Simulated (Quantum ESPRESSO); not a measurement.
# How the atoms sit in ErCo₂

ErCo₂, cubic, space group Fd3̄m (No. 227), a = 7.059 Å. This is the relaxed structure, by PBE with D3(BJ) dispersion in Quantum ESPRESSO.

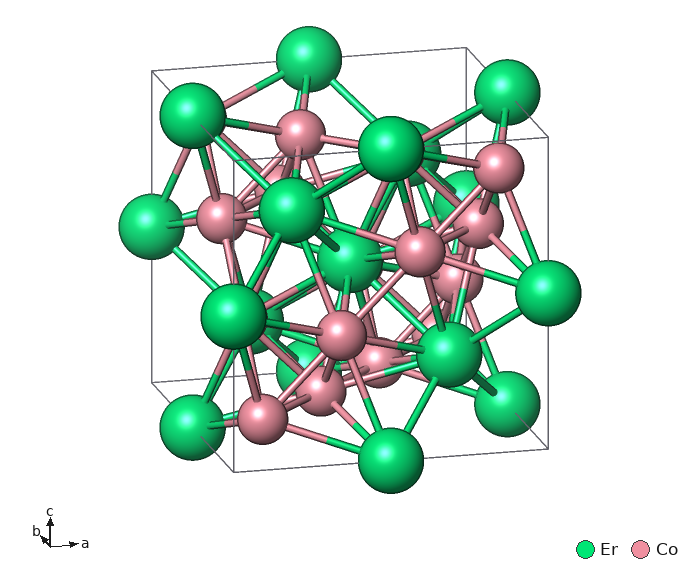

The frame is the conventional cell.

Each Er has four Er neighbours, 3.06 Å away, at the corners of a regular tetrahedron. Each Co has six Er and six Co neighbours, six at 2.50 Å and six at 2.93 Å, at the corners of a distorted icosahedron.

With 8 formula units in a cell of 351.7 Å³ the density is 10.77 g/cm³.

The run (Quantum ESPRESSO's pw.x, cell relaxation, PBE+D3(BJ), spin-polarised, ErCo2, 6 atoms, k-mesh 6×6×6, cutoff 1306.1 eV) took 9.1 min on 4 MPI ranks of Arm Neoverse V1, shared host.

[This study's Quantum ESPRESSO runs used version 7.5.]
